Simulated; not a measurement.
Single-point calculation of CH4NSi2 (charge −1)

CH4NSi2, charge −1, computed with RKS r2SCAN-D4/def2-TZVPPD.

The geometry is a minimum found at another level. The geometry comes from this level: PBE0-D4/def2-TZVPD.

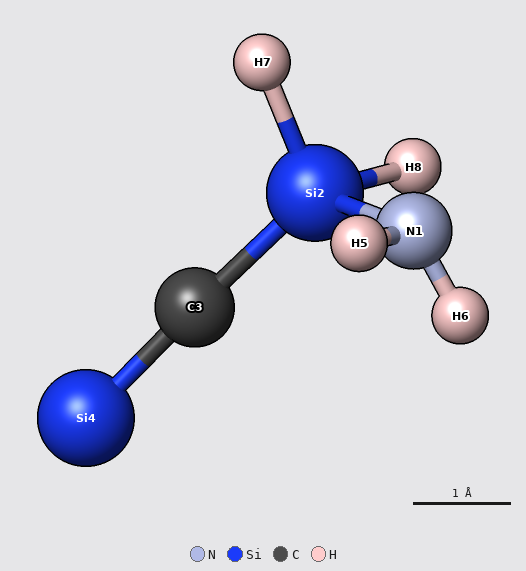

**Figure 1.** The structure (ball-and-stick view, seen at a tilt; atoms are numbered from 1 in the order of the input).

Input file:
```yaml
crystal:
  periodic: [false, false, false]
  atoms:
    - {symbol: N, position_ang: [-1.119921, 0.944283, -0.171348]}
    - {symbol: Si, position_ang: [-0.122834, -0.364042, 0.493807]}
    - {symbol: C, position_ang: [1.421051, -0.710394, -0.324792]}
    - {symbol: Si, position_ang: [2.832708, -0.974050, -1.135558]}
    - {symbol: H, position_ang: [-0.611520, 1.821997, -0.165086]}
    - {symbol: H, position_ang: [-1.345840, 0.764610, -1.143798]}
    - {symbol: H, position_ang: [0.026228, 0.044857, 1.936096]}
    - {symbol: H, position_ang: [-1.079853, -1.527261, 0.510688]}
basis:
  gaussian: {orbitals: "def2-TZVPPD.json"}
total_charge: -1
hamiltonian: {xc: r2scan, dispersion: d4}
```

Hardware: 2 threads of Arm Neoverse V2, 23 GiB of memory available, shared host.

Command:
```bash
dft run in.yaml --threads 2 --pin off --events-out ev --progress --plain --max-ram 4352MiB
```

Output:
```
Functional definition: r2SCAN
  name "r2SCAN"
  cite "Furness, Kaplan, Ning, Perdew & Sun, J. Phys. Chem. Lett. 11, 8208 (2020) doi:10.1021/acs.jpclett.0c02405"
  cite "Furness, Kaplan, Ning, Perdew & Sun, J. Phys. Chem. Lett. 11, 9248 (2020) doi:10.1021/acs.jpclett.0c03077"
  parent r2scan
  parameter k0 = 0.174
  parameter k1 = 0.065
  parameter a1 = 4.9479
  exchange = r2scan_x(k0 = k0, k1 = k1, a1 = a1)
  correlation = r2scan_c
1199 factors; their error is unknown
mean field evaluation 1: about -18334.9980 eV, gradient 6.8e1 eV
mean field evaluation 2: about -18271.7994 eV, gradient 1.3e2 eV
mean field evaluation 4: about -18344.2344 eV, gradient 2.4e1 eV
mean field evaluation 8: about -18345.8832 eV, gradient 2.9e-1 eV
mean field evaluation 16: about -18345.8592 eV, gradient 3.2e-4 eV
mean field -18345.85921540 eV, -674.1978908961 hartree, gradient 5.5e-5 eV, S^2 0.000000; 0 other end points of the search recorded, 0 dependent functions left out
reference -18345.85923190 eV, -674.1978915022 hartree; 23, 23 occupied and 215, 215 virtual orbitals, 1199 factors
Total energy: -18345.91385400 eV, -674.1998988274 hartree
```

Key numbers:

| quantity | value |
| --- | --- |
| outcome | converged |
| total energy | −18345.9139 eV |
| mean-field energy | −18345.8592 eV |
| dispersion energy | −0.0546 eV |
| SCF solution under orbital rotations | stable |
| wall time | 6.5 s (CPU time 12 s) |
| peak memory | 0.32 GiB |
